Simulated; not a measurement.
# AlBH₆OSi: a spread of methods and bases

How do the results and run time of AlBH₆OSi respond when the settings are drawn wide?

Program: an electronic-structure code, Gaussian basis. Level of theory: the settings change from run to run. These are calculated values, not measurements.

## Step 1: The geometry

An earlier PBE0-D4 in a triple-zeta def2 set relaxation fixed the geometry.

SMILES `[BH2][AlH][O][SiH3]`, 10 atoms, charge 0, spin multiplicity 1.

Atoms are counted from 1 here; the program's logs count them from 0.

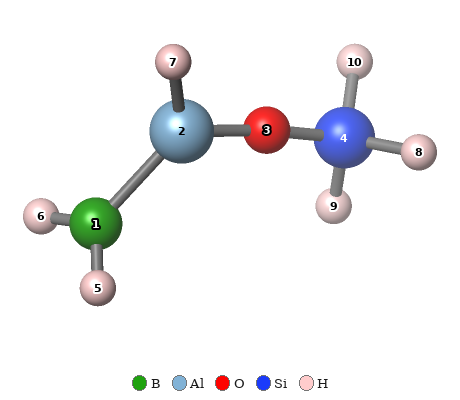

The geometry (boron green, aluminium light blue, oxygen red, silicon blue, hydrogen pink); atoms are numbered from 1 in the order of the file.

## Step 2: B2PLYP/6-31++G**

in.yaml

```yaml
crystal:
  periodic: [false, false, false]
  atoms:
    - {symbol: B, position_ang: [-1.734565, 1.840041, 0.032452]}
    - {symbol: Al, position_ang: [0.290455, 1.285373, 0.337043]}
    - {symbol: O, position_ang: [0.716548, -0.329591, 0.077600]}
    - {symbol: Si, position_ang: [0.957987, -1.906842, -0.210200]}
    - {symbol: H, position_ang: [-2.558611, 1.791376, 0.902856]}
    - {symbol: H, position_ang: [-2.148260, 2.233360, -1.022681]}
    - {symbol: H, position_ang: [1.455302, 2.264707, 0.791931]}
    - {symbol: H, position_ang: [1.408613, -2.591480, 1.031104]}
    - {symbol: H, position_ang: [-0.300018, -2.553288, -0.676196]}
    - {symbol: H, position_ang: [1.995751, -2.084755, -1.260809]}
basis:
  gaussian: {orbitals: "6-31++G**"}
hamiltonian: {xc: {name: B2PLYP}}
output: {forces: true}
```

The run is started by

```sh
> dft run in.yaml --threads 2 --pin off --events-out ev --progress --plain --max-ram 4352MiB
```

Log, cut to the lines that bear on the results:

```text
Functional definition: B2PLYP
  name "B2PLYP"
  cite "Grimme, J. Chem. Phys. 124, 034108 (2006) doi:10.1063/1.2148954"
  cite "Becke, Phys. Rev. A 38, 3098 (1988) doi:10.1103/PhysRevA.38.3098"
  cite "Lee, Yang & Parr, Phys. Rev. B 37, 785 (1988) doi:10.1103/PhysRevB.37.785"
[...]
1043 factors; integrals over basis functions are off by at most 9.4e-4 eV
[...]
mean field -17282.45664910 eV, -635.1185673847 hartree, gradient 2.0e-6 eV, S^2 0.000000; 0 other end points of the search recorded, 0 dependent functions left out
12 core orbitals not correlated: weight in the atoms' cores, before any rotation towards them, 1.000 or more for the frozen orbitals, at most 0.000 for the correlated occupied ones
reference -17282.45690732 eV, -635.1185768739 hartree; 11, 11 occupied and 97, 97 virtual orbitals, 1043 factors
second order -14.06437037 eV of doubles, -0.00000000 eV of singles
[...]
Total energy: -17286.25428732 eV, -635.2581280149 hartree
Atom 0 at    -1.734565     1.840041     0.032452 Å, force    -0.180075     0.071700    -0.022813 eV/Å
Atom 1 at     0.290455     1.285373     0.337043 Å, force    -0.051133     0.751043     0.149656 eV/Å
Atom 2 at     0.716548    -0.329591     0.077600 Å, force     0.008650     0.080434     0.019260 eV/Å
Atom 3 at     0.957987    -1.906842    -0.210200 Å, force     0.186458    -0.934547    -0.162870 eV/Å
Atom 4 at    -2.558611     1.791376     0.902856 Å, force     0.069633     0.000981    -0.073688 eV/Å
Atom 5 at    -2.148260     2.233360    -1.022681 Å, force     0.035303    -0.038732     0.088356 eV/Å
Atom 6 at     1.455302     2.264707     0.791931 Å, force    -0.046993    -0.035008    -0.016247 eV/Å
Atom 7 at     1.408613    -2.591480     1.031104 Å, force    -0.038823     0.049454    -0.104265 eV/Å
Atom 8 at    -0.300018    -2.553288    -0.676196 Å, force     0.102602     0.046096     0.037998 eV/Å
Atom 9 at     1.995751    -2.084755    -1.260809 Å, force    -0.085622     0.008578     0.084613 eV/Å
Dipole moment:    -0.125893     0.111385    -0.001876 e Å
```

It took 7 s on 2 threads of Arm Neoverse V2, shared host.

Largest force 0.967 eV/Å, dipole 0.81 D.

## Step 3: PBEsol/def2-TZVPP

Options: atoms shaken by 0.08 Å, a point charge of -1.00 e beside it.

in.yaml

```yaml
crystal:
  periodic: [false, false, false]
  atoms:
    - {symbol: B, position_ang: [-1.706989, 1.936233, 0.104852]}
    - {symbol: Al, position_ang: [0.380958, 1.374120, 0.394711]}
    - {symbol: O, position_ang: [0.718547, -0.301304, -0.013364]}
    - {symbol: Si, position_ang: [0.947806, -1.927034, -0.242414]}
    - {symbol: H, position_ang: [-2.563042, 1.674340, 0.841555]}
    - {symbol: H, position_ang: [-2.129314, 2.212488, -0.990214]}
    - {symbol: H, position_ang: [1.459682, 2.160433, 0.697785]}
    - {symbol: H, position_ang: [1.531600, -2.569384, 1.049856]}
    - {symbol: H, position_ang: [-0.270714, -2.599346, -0.775241]}
    - {symbol: H, position_ang: [1.943689, -2.034584, -1.206496]}
basis:
  gaussian: {orbitals: def2-TZVPP, point_charges: [{charge: -1.00, position_ang: [6.486, 0.932, 0.504]}]}
hamiltonian: {xc: {name: PBEsol}}
output: {forces: true}
```

Launched as before.

Log, cut to the lines that bear on the results:

```text
Functional definition: PBEsol
  name "PBEsol"
  cite "Perdew et al., Phys. Rev. Lett. 100, 136406 (2008) doi:10.1103/PhysRevLett.100.136406"
  cite "Perdew, Burke & Ernzerhof, Phys. Rev. Lett. 77, 3865 (1996) doi:10.1103/PhysRevLett.77.3865"
  parent pbesol
[...]
1231 factors; their error is unknown
[...]
mean field -17246.60370827 eV, -633.8009961110 hartree, gradient 1.8e-5 eV, S^2 0.000000; 0 other end points of the search recorded, 0 dependent functions left out
[...]
reference -17246.60376335 eV, -633.8009981352 hartree; 23, 23 occupied and 207, 207 virtual orbitals, 1231 factors
Total energy: -17246.60376335 eV, -633.8009981352 hartree
Atom 0 at    -1.706989     1.936233     0.104852 Å, force     1.263927    -0.695602    -0.816443 eV/Å
Atom 1 at     0.380958     1.374120     0.394711 Å, force    -3.460903    -3.419341    -1.487018 eV/Å
Atom 2 at     0.718547    -0.301304    -0.013364 Å, force    -0.608375     0.354728     0.364371 eV/Å
Atom 3 at     0.947806    -1.927034    -0.242414 Å, force    -0.471643     1.150372     2.039752 eV/Å
Atom 4 at    -2.563042     1.674340     0.841555 Å, force    -0.906975    -0.021547     1.003992 eV/Å
Atom 5 at    -2.129314     2.212488    -0.990214 Å, force     0.044619     0.324059    -0.136790 eV/Å
Atom 6 at     1.459682     2.160433     0.697785 Å, force     3.494743     2.610979     1.106470 eV/Å
Atom 7 at     1.531600    -2.569384     1.049856 Å, force    -0.629403     0.207669    -0.611103 eV/Å
Atom 8 at    -0.270714    -2.599346    -0.775241 Å, force    -0.283027    -0.147414     0.178607 eV/Å
Atom 9 at     1.943689    -2.034584    -1.206496 Å, force     1.564741    -0.368103    -1.643409 eV/Å
Dipole moment:     0.169111     0.207849     0.111082 e Å
```

Run time: 2.9 s. Hardware: 2 threads of Arm Neoverse V2, shared host.

Largest force 5.087 eV/Å, dipole 1.39 D.

## Step 4: wB97M-V/cc-pVDZ

This run has multiplicity 3, restricted open-shell orbitals, coordinates scaled by 1.12, high accuracy.

in.yaml

```yaml
crystal:
  periodic: [false, false, false]
  atoms:
    - {symbol: B, position_ang: [-1.942713, 2.060846, 0.036347]}
    - {symbol: Al, position_ang: [0.325310, 1.439618, 0.377488]}
    - {symbol: O, position_ang: [0.802533, -0.369142, 0.086912]}
    - {symbol: Si, position_ang: [1.072946, -2.135663, -0.235424]}
    - {symbol: H, position_ang: [-2.865645, 2.006341, 1.011199]}
    - {symbol: H, position_ang: [-2.406051, 2.501363, -1.145403]}
    - {symbol: H, position_ang: [1.629938, 2.536472, 0.886963]}
    - {symbol: H, position_ang: [1.577647, -2.902457, 1.154836]}
    - {symbol: H, position_ang: [-0.336020, -2.859682, -0.757339]}
    - {symbol: H, position_ang: [2.235241, -2.334926, -1.412106]}
basis:
  gaussian: {orbitals: cc-pVDZ}
magnetization: {spin_polarized: false, initial_magnetization: 2}
hamiltonian: {xc: {name: wB97M-V}}
accuracy: high
```

Same command.

Log, cut to the lines that bear on the results:

```text
Functional definition: wB97M-V
  name "wB97M-V"
  cite "Mardirossian & Head-Gordon, J. Chem. Phys. 144, 214110 (2016) doi:10.1063/1.4952647"
  cite "Becke, J. Chem. Phys. 107, 8554 (1997) doi:10.1063/1.475007"
  cite "Vydrov & Van Voorhis, J. Chem. Phys. 133, 244103 (2010) doi:10.1063/1.3521275"
  # Of w^i u^j: cxij and so on, Table III.
[...]
  gx(w, u) = 1 - cx + cx01*u + cx10*w
  gss(w, u) = css00 + css04*u^4 + css10*w + css20*w^2 + css43*w^4*u^3
  gos(w, u) = cos00 + cos10*w + (cos20 + cos21*u)*w^2 + (cos60 + cos61*u)*w^6
[...]
      + integral(e_c_pw_mod_opposite_spin*gos(b97_w_opposite, b97_u_opposite)) + vv10(b, c)
2149 factors; integrals over basis functions are off by at most 4.8e-9 eV
504 factors; integrals over basis functions are off by at most 2.5e-9 eV
[...]
mean field -17288.67760217 eV, -635.3471831932 hartree, gradient 3.7e-8 eV, S^2 2.000000; 3 other end points of the search recorded, 0 dependent functions left out
reference -17288.67760809 eV, -635.3471834108 hartree; 24, 22 occupied and 70, 72 virtual orbitals, 2149 factors
Total energy: -17288.67760809 eV, -635.3471834108 hartree
```

Wall time 84 s (2 threads of Arm Neoverse V2, shared host); peak memory 1.2 GiB.

## Step 5: SVWN5/6-31++G**

Set apart from the defaults: finite nuclei, high accuracy.

in.yaml

```yaml
crystal:
  periodic: [false, false, false]
  atoms:
    - {symbol: B, position_ang: [-1.734565, 1.840041, 0.032452]}
    - {symbol: Al, position_ang: [0.290455, 1.285373, 0.337043]}
    - {symbol: O, position_ang: [0.716548, -0.329591, 0.077600]}
    - {symbol: Si, position_ang: [0.957987, -1.906842, -0.210200]}
    - {symbol: H, position_ang: [-2.558611, 1.791376, 0.902856]}
    - {symbol: H, position_ang: [-2.148260, 2.233360, -1.022681]}
    - {symbol: H, position_ang: [1.455302, 2.264707, 0.791931]}
    - {symbol: H, position_ang: [1.408613, -2.591480, 1.031104]}
    - {symbol: H, position_ang: [-0.300018, -2.553288, -0.676196]}
    - {symbol: H, position_ang: [1.995751, -2.084755, -1.260809]}
basis:
  gaussian: {orbitals: "6-31++G**", nuclear_model: gaussian}
hamiltonian: {xc: {name: SVWN5}}
accuracy: high
output: {forces: true}
```

The command is unchanged.

Log, cut to the lines that bear on the results:

```text
Functional definition: SVWN5
  name "SVWN5"
  cite "Dirac, Proc. Camb. Phil. Soc. 26, 376 (1930) doi:10.1017/S0305004100016108"
  cite "Slater, Phys. Rev. 81, 385 (1951) doi:10.1103/PhysRev.81.385"
  cite "Vosko, Wilk & Nusair, Can. J. Phys. 58, 1200 (1980) doi:10.1139/p80-159"
[...]
2456 factors; integrals over basis functions are off by at most 3.8e-9 eV
[...]
mean field -17211.46135615 eV, -632.5095384911 hartree, gradient 3.0e-8 eV, S^2 0.000000; 0 other end points of the search recorded, 0 dependent functions left out
[...]
reference -17211.46136242 eV, -632.5095387213 hartree; 23, 23 occupied and 97, 97 virtual orbitals, 2456 factors
Total energy: -17211.46136242 eV, -632.5095387213 hartree
Atom 0 at    -1.734565     1.840041     0.032452 Å, force     0.371638    -0.151745     0.043984 eV/Å
Atom 1 at     0.290455     1.285373     0.337043 Å, force    -0.384589     0.463645     0.017838 eV/Å
Atom 2 at     0.716548    -0.329591     0.077600 Å, force    -0.013074     0.138501     0.028672 eV/Å
Atom 3 at     0.957987    -1.906842    -0.210200 Å, force     0.081531    -0.414334    -0.074214 eV/Å
Atom 4 at    -2.558611     1.791376     0.902856 Å, force    -0.180725    -0.002826     0.212657 eV/Å
Atom 5 at    -2.148260     2.233360    -1.022681 Å, force    -0.082888     0.099362    -0.245777 eV/Å
Atom 6 at     1.455302     2.264707     0.791931 Å, force     0.167866     0.100559     0.057988 eV/Å
Atom 7 at     1.408613    -2.591480     1.031104 Å, force     0.073497    -0.104470     0.206112 eV/Å
Atom 8 at    -0.300018    -2.553288    -0.676196 Å, force    -0.205391    -0.108203    -0.075348 eV/Å
Atom 9 at     1.995751    -2.084755    -1.260809 Å, force     0.172136    -0.020489    -0.171912 eV/Å
Dipole moment:    -0.133405     0.103699    -0.005010 e Å
```

Run time: 5.5 s. Hardware: 2 threads of Arm Neoverse V2, shared host.

Largest force 0.603 eV/Å, dipole 0.81 D.

(Continued in part 2 of 2.)
